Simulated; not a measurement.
# CuI: crystal structure

CuI, orthorhombic, space group Cmcm (No. 63), a = 6.713 Å, b = 7.018 Å and c = 4.206 Å. The picture shows the structure after relaxing cell and atoms with LDA.

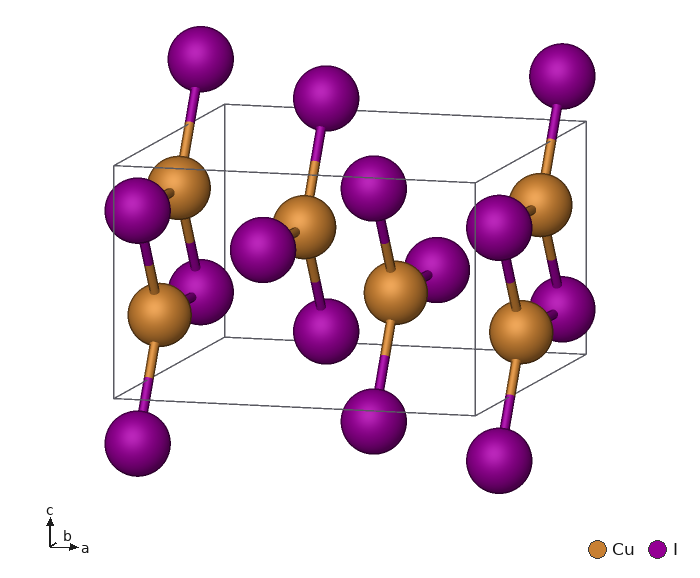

The frame is the conventional cell. Atoms beyond the cell are drawn where they complete the neighbours of those inside.

Each Cu has three I neighbours, 2.52–2.60 Å away, in a flat triangle. Each I is bound to three Cu. The bonds drawn link the atoms into chains.

The conventional cell holds 4 formula units in 198.2 Å³, which makes a density of 6.38 g/cm³. CuI normally takes another structure (F4̄3m).

The run (cell relaxation, LDA, CuI, 4 atoms, k-mesh 8×8×8, cutoff 420 eV) took 43 s on 4 threads of Arm Neoverse V2, shared host.
